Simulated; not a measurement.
# C₂H₆AlN: single points with varied inputs

How do the results and run time of C₂H₆AlN respond when the settings are drawn wide?

Method: the settings change from run to run; program: unnamed code, Gaussian basis.

**1. The relaxed structure**

The geometry comes from an earlier relaxation with PBE0-D4 in a triple-zeta def2 set; it is a stationary point, not always the lowest conformer.

10 atoms, charge 0, spin multiplicity 1.

Atoms are counted from 1 here; the program's logs count them from 0.

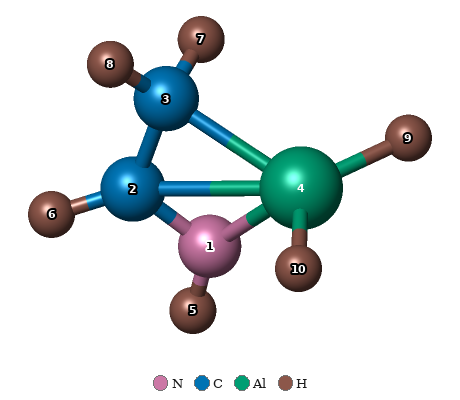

The geometry (nitrogen pink, carbon blue, aluminium teal, hydrogen brown); atoms are numbered from 1 in the order of the file.

Coordinates:

```mol
C2H6AlN
  3D, bonds by distance, orders not assigned

 10 11  0  0  0  0  0  0  0  0999 V2000
   -1.2148    0.2673   -0.0770 N   0  0
   -0.4155   -0.3111   -0.9227 C   0  0
    0.8187   -0.7611   -0.3358 C   0  0
    0.3243    0.6747    1.0909 Al  0  0
   -2.1109    0.5963   -0.4062 H   0  0
   -0.6362   -0.3298   -1.9955 H   0  0
    0.6671   -1.6281    0.3126 H   0  0
    1.6589   -0.9086   -1.0047 H   0  0
    0.2077    0.1926    2.6037 H   0  0
    0.7837    2.1565    0.7376 H   0  0
  1  2  8  0
  1  4  8  0
  1  5  8  0
  2  3  8  0
  2  4  8  0
  2  6  8  0
  3  4  8  0
  3  7  8  0
  3  8  8  0
  4  9  8  0
  4 10  8  0
M  END
```

**2. BLYP/cc-pVTZ-DK**

File in.yaml:

```yaml
crystal:
  periodic: [false, false, false]
  atoms:
    - {symbol: N, position_ang: [-1.214756, 0.267314, -0.076958]}
    - {symbol: C, position_ang: [-0.415540, -0.311087, -0.922709]}
    - {symbol: C, position_ang: [0.818687, -0.761061, -0.335831]}
    - {symbol: Al, position_ang: [0.324294, 0.674724, 1.090914]}
    - {symbol: H, position_ang: [-2.110864, 0.596311, -0.406160]}
    - {symbol: H, position_ang: [-0.636248, -0.329806, -1.995456]}
    - {symbol: H, position_ang: [0.667091, -1.628114, 0.312622]}
    - {symbol: H, position_ang: [1.658944, -0.908621, -1.004745]}
    - {symbol: H, position_ang: [0.207717, 0.192644, 2.603668]}
    - {symbol: H, position_ang: [0.783675, 2.156499, 0.737557]}
basis:
  gaussian: {orbitals: cc-pVTZ-DK}
hamiltonian: {xc: {name: BLYP}}
output: {forces: true}
```

Command:

```console
$ dft run in.yaml --threads 2 --pin off --events-out ev --progress --plain --max-ram 4352MiB
```

What it wrote, cut to the lines that bear on the results:

```text
Functional definition: BLYP
  name "BLYP"
  cite "Becke, Phys. Rev. A 38, 3098 (1988) doi:10.1103/PhysRevA.38.3098"
  cite "Lee, Yang & Parr, Phys. Rev. B 37, 785 (1988) doi:10.1103/PhysRevB.37.785"
[...]
1138 factors; their error is unknown
[...]
mean field -10272.07628185 eV, -377.4918406948 hartree, gradient 5.7e-5 eV, S^2 0.000000; 0 other end points of the search recorded, 0 dependent functions left out
[...]
reference -10272.07666502 eV, -377.4918547757 hartree; 19, 19 occupied and 189, 189 virtual orbitals, 1138 factors
Total energy: -10272.07666502 eV, -377.4918547757 hartree
Relativity: scalar
Atom 0 at    -1.214756     0.267314    -0.076958 Å, force    -0.510995     0.298916     0.503353 eV/Å
Atom 1 at    -0.415540    -0.311087    -0.922709 Å, force     0.220756    -0.358758    -0.683759 eV/Å
Atom 2 at     0.818687    -0.761061    -0.335831 Å, force     0.277896    -0.205488    -0.010189 eV/Å
Atom 3 at     0.324294     0.674724     1.090914 Å, force     0.162810     0.252153     0.421877 eV/Å
Atom 4 at    -2.110864     0.596311    -0.406160 Å, force    -0.333697     0.116993    -0.089275 eV/Å
Atom 5 at    -0.636248    -0.329806    -1.995456 Å, force    -0.014779     0.008503    -0.164865 eV/Å
Atom 6 at     0.667091    -1.628114     0.312622 Å, force     0.060204    -0.115558     0.059867 eV/Å
Atom 7 at     1.658944    -0.908621    -1.004745 Å, force     0.117573    -0.041367    -0.085226 eV/Å
Atom 8 at     0.207717     0.192644     2.603668 Å, force     0.000262    -0.001484     0.051714 eV/Å
Atom 9 at     0.783675     2.156499     0.737557 Å, force     0.019970     0.046088    -0.003497 eV/Å
Dipole moment:    -0.363740    -0.251787    -0.603627 e Å
```

It took 1.6 s on 2 threads of Intel Xeon 6975P-C, shared host.

Largest force 0.803 eV/Å, dipole 3.59 D.

**3. B97M-V/aug-cc-pVTZ**

in.yaml: that of step 2 with these lines changed.

```diff
@@ -14,4 +14,4 @@
 basis:
-  gaussian: {orbitals: cc-pVTZ-DK}
-hamiltonian: {xc: {name: BLYP}}
+  gaussian: {orbitals: aug-cc-pVTZ}
+hamiltonian: {xc: {name: B97M-V}}
 output: {forces: true}
```

Same command.

What it wrote, cut to the lines that bear on the results:

```text
Functional definition: B97M-V
  name "B97M-V"
  cite "Mardirossian & Head-Gordon, J. Chem. Phys. 142, 074111 (2015) doi:10.1063/1.4907719"
  cite "Becke, J. Chem. Phys. 107, 8554 (1997) doi:10.1063/1.475007"
  cite "Vydrov & Van Voorhis, J. Chem. Phys. 133, 244103 (2010) doi:10.1063/1.3521275"
  # Of w^i u^j: cxij and so on, Table III.
[...]
  gx(w, u) = cx00 + cx01*u + cx02*u^2 + (cx10 + cx11*u)*w
  gss(w, u) = css00 + css02*u^2 + css10*w + (css32*w^3 + css42*w^4)*u^2
  gos(w, u) = cos00 + cos01*u + cos03*u^3 + cos10*w + cos32*w^3*u^2
[...]
      + integral(e_c_pw_mod_opposite_spin*gos(b97_w_opposite, b97_u_opposite)) + vv10(b, c)
1335 factors; their error is unknown
[...]
mean field -10258.58312324 eV, -376.9959762616 hartree, gradient 5.4e-5 eV, S^2 0.000000; 0 other end points of the search recorded, 0 dependent functions left out
[...]
Atom 0 at    -1.214756     0.267314    -0.076958 Å, force    -0.093436     0.105086     0.061839 eV/Å
Atom 1 at    -0.415540    -0.311087    -0.922709 Å, force    -0.008854    -0.126794    -0.268162 eV/Å
Atom 2 at     0.818687    -0.761061    -0.335831 Å, force     0.045774     0.001820     0.077918 eV/Å
Atom 3 at     0.324294     0.674724     1.090914 Å, force    -0.035962    -0.042248    -0.045689 eV/Å
Atom 4 at    -2.110864     0.596311    -0.406160 Å, force     0.199933    -0.070743     0.039299 eV/Å
Atom 5 at    -0.636248    -0.329806    -1.995456 Å, force     0.050764     0.013854     0.191209 eV/Å
Atom 6 at     0.667091    -1.628114     0.312622 Å, force     0.036754     0.135984    -0.156307 eV/Å
Atom 7 at     1.658944    -0.908621    -1.004745 Å, force    -0.188750    -0.009051     0.120582 eV/Å
Atom 8 at     0.207717     0.192644     2.603668 Å, force     0.005738     0.025531    -0.043897 eV/Å
Atom 9 at     0.783675     2.156499     0.737557 Å, force    -0.011960    -0.033439     0.023208 eV/Å
Dipole moment:    -0.366634    -0.275377    -0.633379 e Å
```

Run time: 11 s. Hardware: 2 threads of Intel Xeon 6975P-C, shared host; peak memory 0.58 GiB.

Largest force 0.297 eV/Å, dipole 3.76 D.

**4. SVWN5/6-31++G****

Options: density fitting with cc-pVTZ-jkfit, relativity set to scalar.

in.yaml: that of step 3 with these lines changed.

```diff
@@ -14,4 +14,4 @@
 basis:
-  gaussian: {orbitals: aug-cc-pVTZ}
-hamiltonian: {xc: {name: B97M-V}}
+  gaussian: {orbitals: "6-31++G**", fitting: {mean_field: cc-pVTZ-jkfit}}
+hamiltonian: {xc: {name: SVWN5}, pseudopotentials: {relativity: scalar}}
 output: {forces: true}
```

Launched as before.

What it wrote, cut to the lines that bear on the results:

```text
Functional definition: SVWN5
  name "SVWN5"
  cite "Dirac, Proc. Camb. Phil. Soc. 26, 376 (1930) doi:10.1017/S0305004100016108"
  cite "Slater, Phys. Rev. 81, 385 (1951) doi:10.1103/PhysRev.81.385"
  cite "Vosko, Wilk & Nusair, Can. J. Phys. 58, 1200 (1980) doi:10.1139/p80-159"
[...]
538 factors; integrals over basis functions are off by at most 1.4e-1 eV
[...]
mean field -10209.31604616 eV, -375.1854445733 hartree, gradient 3.2e-5 eV, S^2 0.000000; 0 other end points of the search recorded, 0 dependent functions left out
[...]
reference -10209.31612869 eV, -375.1854476063 hartree; 19, 19 occupied and 97, 97 virtual orbitals, 538 factors
Total energy: -10209.31612869 eV, -375.1854476063 hartree
Relativity: scalar
Atom 0 at    -1.214756     0.267314    -0.076958 Å, force     0.094836     0.130489     0.536595 eV/Å
Atom 1 at    -0.415540    -0.311087    -0.922709 Å, force     0.592324    -0.343818     0.040665 eV/Å
Atom 2 at     0.818687    -0.761061    -0.335831 Å, force    -0.384153     0.343121    -0.104552 eV/Å
Atom 3 at     0.324294     0.674724     1.090914 Å, force    -0.006725    -0.092916     0.016705 eV/Å
Atom 4 at    -2.110864     0.596311    -0.406160 Å, force    -0.589630     0.227564    -0.129883 eV/Å
Atom 5 at    -0.636248    -0.329806    -1.995456 Å, force    -0.066105     0.007230    -0.461375 eV/Å
Atom 6 at     0.667091    -1.628114     0.312622 Å, force    -0.017450    -0.268826     0.308065 eV/Å
Atom 7 at     1.658944    -0.908621    -1.004745 Å, force     0.362076    -0.053343    -0.260103 eV/Å
Atom 8 at     0.207717     0.192644     2.603668 Å, force    -0.014266    -0.063542     0.140203 eV/Å
Atom 9 at     0.783675     2.156499     0.737557 Å, force     0.029093     0.114041    -0.086320 eV/Å
Dipole moment:    -0.352639    -0.250638    -0.612909 e Å
```

Wall time 0.6 s (2 threads of Intel Xeon 6975P-C, shared host).

Largest force 0.686 eV/Å, dipole 3.60 D.

**5. B2PLYP/def2-SVP**

Options: atoms shaken by 0.15 Å.

File in.yaml:

```yaml
crystal:
  periodic: [false, false, false]
  atoms:
    - {symbol: N, position_ang: [-1.316631, 0.041044, 0.152458]}
    - {symbol: C, position_ang: [-0.429595, -0.296716, -0.887722]}
    - {symbol: C, position_ang: [0.876331, -0.747709, -0.616218]}
    - {symbol: Al, position_ang: [0.253775, 0.694121, 1.017771]}
    - {symbol: H, position_ang: [-2.434380, 0.535375, -0.239093]}
    - {symbol: H, position_ang: [-0.510169, -0.328526, -2.197582]}
    - {symbol: H, position_ang: [0.787053, -1.849274, 0.246070]}
    - {symbol: H, position_ang: [1.679900, -0.865836, -0.977345]}
    - {symbol: H, position_ang: [-0.045493, 0.388811, 2.857157]}
    - {symbol: H, position_ang: [0.772285, 1.854174, 0.784160]}
basis:
  gaussian: {orbitals: def2-SVP}
hamiltonian: {xc: {name: B2PLYP}}
```

The command is unchanged.

What it wrote, cut to the lines that bear on the results:

```text
Functional definition: B2PLYP
  name "B2PLYP"
  cite "Grimme, J. Chem. Phys. 124, 034108 (2006) doi:10.1063/1.2148954"
  cite "Becke, Phys. Rev. A 38, 3098 (1988) doi:10.1103/PhysRevA.38.3098"
  cite "Lee, Yang & Parr, Phys. Rev. B 37, 785 (1988) doi:10.1103/PhysRevB.37.785"
[...]
907 factors; integrals over basis functions are off by at most 1.3e-3 eV
[...]
mean field -10235.45762898 eV, -376.1461300226 hartree, gradient 2.3e-6 eV, S^2 0.000000; 0 other end points of the search recorded, 0 dependent functions left out
8 core orbitals not correlated: weight in the atoms' cores, before any rotation towards them, 1.000 or more for the frozen orbitals, at most 0.000 for the correlated occupied ones
reference -10235.45779249 eV, -376.1461360316 hartree; 11, 11 occupied and 71, 71 virtual orbitals, 907 factors
second order -18.21688802 eV of doubles, -0.00000000 eV of singles
Total energy: -10240.37635226 eV, -376.3268897691 hartree
```

It took 1.1 s on 2 threads of Intel Xeon 6975P-C, shared host.

**6. PBE0-DH/cc-pVDZ**

This run has multiplicity 3, finite nuclei.

File in.yaml:

```yaml
crystal:
  periodic: [false, false, false]
  atoms:
    - {symbol: N, position_ang: [-1.214756, 0.267314, -0.076958]}
    - {symbol: C, position_ang: [-0.415540, -0.311087, -0.922709]}
    - {symbol: C, position_ang: [0.818687, -0.761061, -0.335831]}
    - {symbol: Al, position_ang: [0.324294, 0.674724, 1.090914]}
    - {symbol: H, position_ang: [-2.110864, 0.596311, -0.406160]}
    - {symbol: H, position_ang: [-0.636248, -0.329806, -1.995456]}
    - {symbol: H, position_ang: [0.667091, -1.628114, 0.312622]}
    - {symbol: H, position_ang: [1.658944, -0.908621, -1.004745]}
    - {symbol: H, position_ang: [0.207717, 0.192644, 2.603668]}
    - {symbol: H, position_ang: [0.783675, 2.156499, 0.737557]}
basis:
  gaussian: {orbitals: cc-pVDZ, nuclear_model: gaussian}
magnetization: {spin_polarized: true, initial_magnetization: 2}
hamiltonian: {xc: {name: PBE0-DH}}
```

Launched as before.

What it wrote, cut to the lines that bear on the results:

```text
Functional definition: PBE0-DH
  name "PBE0-DH"
  cite "Brémond & Adamo, J. Chem. Phys. 135, 024106 (2011) doi:10.1063/1.3604569"
  cite "Perdew, Burke & Ernzerhof, Phys. Rev. Lett. 77, 3865 (1996) doi:10.1103/PhysRevLett.77.3865"
[...]
838 factors; integrals over basis functions are off by at most 1.0e-3 eV
[...]
mean field -10244.12451498 eV, -376.4646322086 hartree, gradient 4.2e-6 eV, S^2 2.012546; 4 other end points of the search recorded, 0 dependent functions left out
8 core orbitals not correlated: weight in the atoms' cores, before any rotation towards them, 1.000 or more for the frozen orbitals, at most 0.000 for the correlated occupied ones
reference -10244.12453655 eV, -376.4646330012 hartree; 12, 10 occupied and 70, 72 virtual orbitals, 838 factors
second order -16.58739002 eV of doubles, -0.00000000 eV of singles
Total energy: -10246.19796030 eV, -376.5408299186 hartree
```

It took 3 s on 2 threads of Intel Xeon 6975P-C, shared host.

⟨S²⟩ 2.013.

[end of part 1 of 2]
